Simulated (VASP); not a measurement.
# Where the states of CaNi₃ lie

CaNi₃ (space group R3̄m, No. 166); a = 4.846 Å and c = 23.499 Å. An LDA calculation by VASP (7 × 7 × 7 k-points). The cell was relaxed with LDA. Zero is the Fermi level.

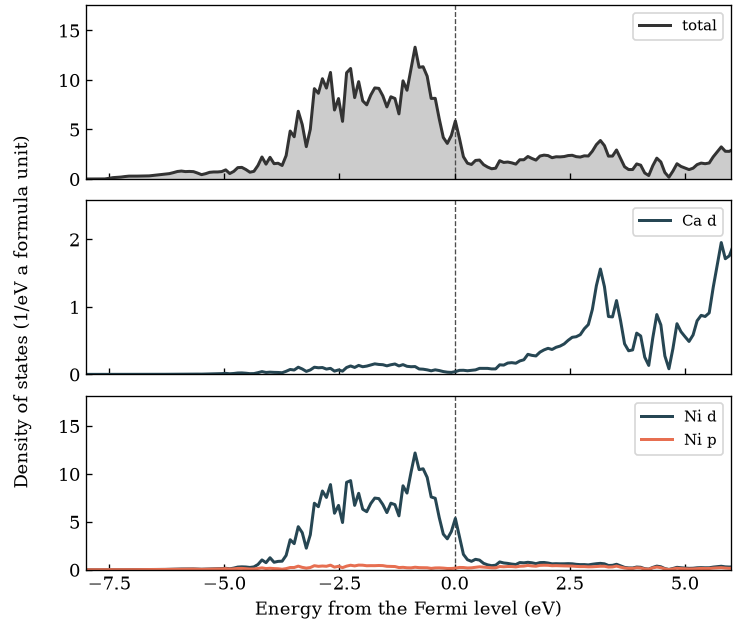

At the Fermi level there are 5.8 states per eV and formula unit; within 0.3 eV of it the states are mostly Ni d (about 85 %). The filled states reach without a break from zero down to about −7.5 eV and hold 32 electrons a formula unit; taken together they are mostly Ni d (about 80 %). The run's other 8 electrons a formula unit lie deeper. The run allowed for magnetic moments and ended with none. Shares are parts of the total, and like the curves by orbital they count only what lies inside spheres round the atoms.

The run (VASP, SCF and DOS, LDA, spin-polarised, CaNi3, 12 atoms, k-mesh 7×7×7, cutoff 400 eV) took 2.6 min on 8 MPI ranks of Intel Xeon 6975P-C (Granite Rapids), shared host.
